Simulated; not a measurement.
# ZrS: what the fields show

Input file:

```
crystal:
  lattice:
    - [0.0, 2.625, 2.625]
    - [2.625, 0.0, 2.625]
    - [2.625, 2.625, 0.0]
  atoms:
    - { symbol: Zr, position: [0.0, 0.0, 0.0] }
    - { symbol: S, position: [0.5, 0.5, 0.5] }
hamiltonian:
  xc: r2scan
  pseudopotentials: { kind: paw_fr }
  dispersion: d3bjatm
magnetization:
  noncollinear: true
  spin_orbit: true
kpoints:
  mp_grid: { grid: [9, 9, 9] }
scf:
  occupations: { method: tetrahedron }
output:
  forces: true
  stress: true
  write_density: true
  write_potential: true
  elf: true
  volumetric_format: npy
```

Launched as:

```sh
dft run input.yaml --threads 1 --pin off --max-ram 2560MiB --backend cpu --events-out ev --progress --plain --runs-dir out
```

Below, planes, directions and counts refer to the conventional cell (a = 5.25 Å, b = 5.25 Å, c = 5.25 Å, α = 90.00°, β = 90.00°, γ = 90.00°).

Space group Fm-3m; computed pressure about −4 GPa in this cell.

All numbers below come from an electronic-structure code, Kohn-Sham DFT of a periodic cell, r2SCAN with D3(BJ)-ATM, spin-orbit coupling, built-in PAW.

The density is the valence pseudo-density of a PAW calculation; it isn't the true density close to the nuclei.

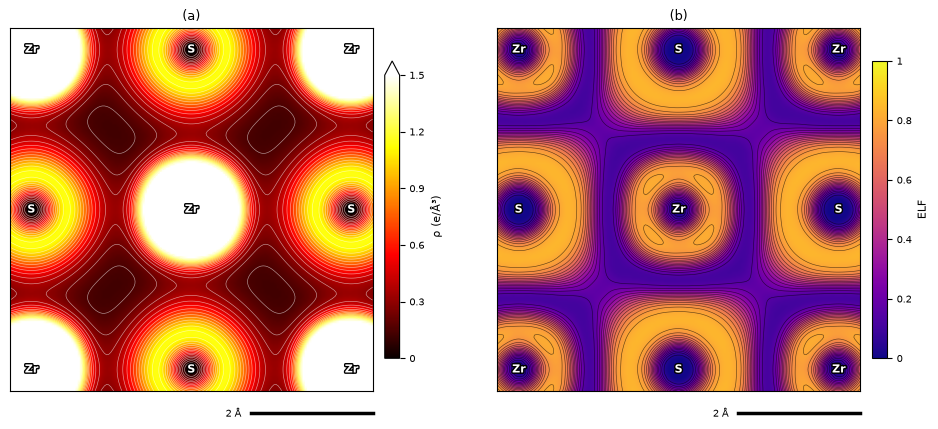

Figure 1. (a) valence electron density; (b) ELF on the (001) plane of the conventional cell.

Read the bonding off the picture.

The section cuts through Zr and S sites.
Zr–S (2.62 Å): ρ is about 0.33 e/Å³ halfway; the ELF peaks at about 0.85 in the valence shell of S, 0.8 Å from its nucleus, and is about 0.20 at the midpoint: no localised pair shows between them.
Between the atoms the lowest density in this plane is 0.13 e/Å³.
The features right at Zr lie inside the PAW spheres, where the map follows smoothed inner orbitals and isn't to be read closely.

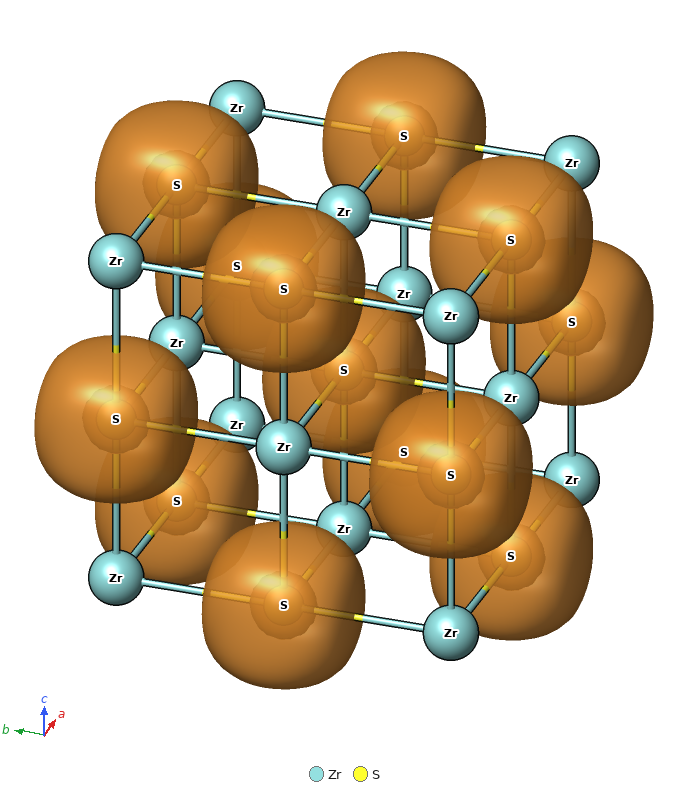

Figure 2. Isosurface of the ELF at 0.6 (orange), seen at an oblique angle. Core shells and regions of very low density are left out. Sticks mark near contacts.

Identify the bonds, lone pairs and shells in this picture.

The ELF exceeds this value in four regions wrapped around S (the valence shell of each), counted in one cell of 8 atoms. Regions shared between cells count once.

The run behind this (2 atoms in its input) took 9.8 s of wall time on one thread of Intel Xeon Platinum 8581C (Emerald Rapids), with a peak memory of 0.62 GiB. The host was shared, and the program was a development build.
